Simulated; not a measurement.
# Density of states of 1T-TiBr₂ bilayer

1T-TiBr₂ bilayer, a = 3.629 Å in the plane. An r²SCAN calculation by the program (a plane-wave cutoff of 500 eV and 12 × 12 × 1 k-points). Moments: Ti 1.5 μB, half of them up and half down, so that they cancel; whether another order lies lower isn't shown here. The curves are smoothed (Gaussian, σ = 0.1 eV). Zero is the Fermi level.

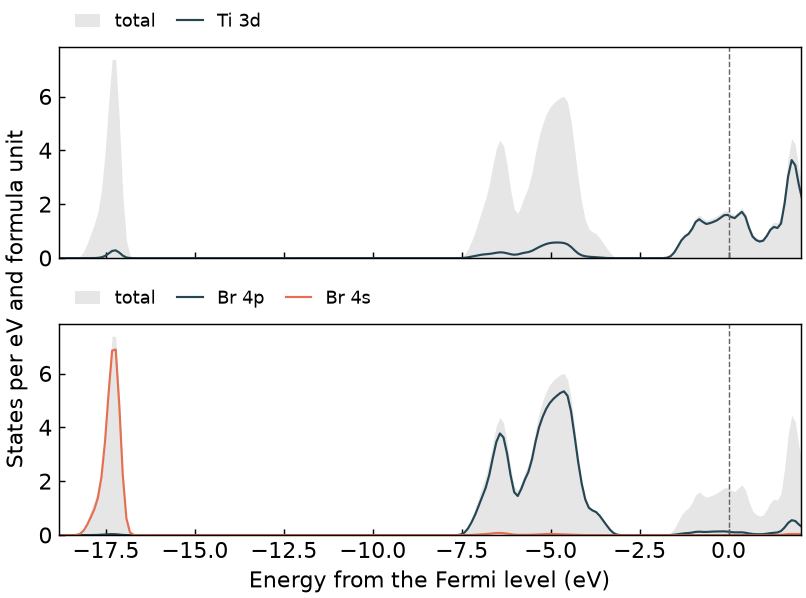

At the Fermi level lie 1.8 states per eV and formula unit, almost purely Ti 3d (91 %). The tallest filled peak in the plot stands near −17.3 eV and is nearly all Br 4s (93 %).

Run time: 4 min on 4 threads of Arm Neoverse V2, shared host (SCF, states at listed k-points, fields at the nuclei and DOS, r2SCAN, spin-polarised, TiBr2, 6 atoms, k-mesh 12×12×1, cutoff 500 eV).
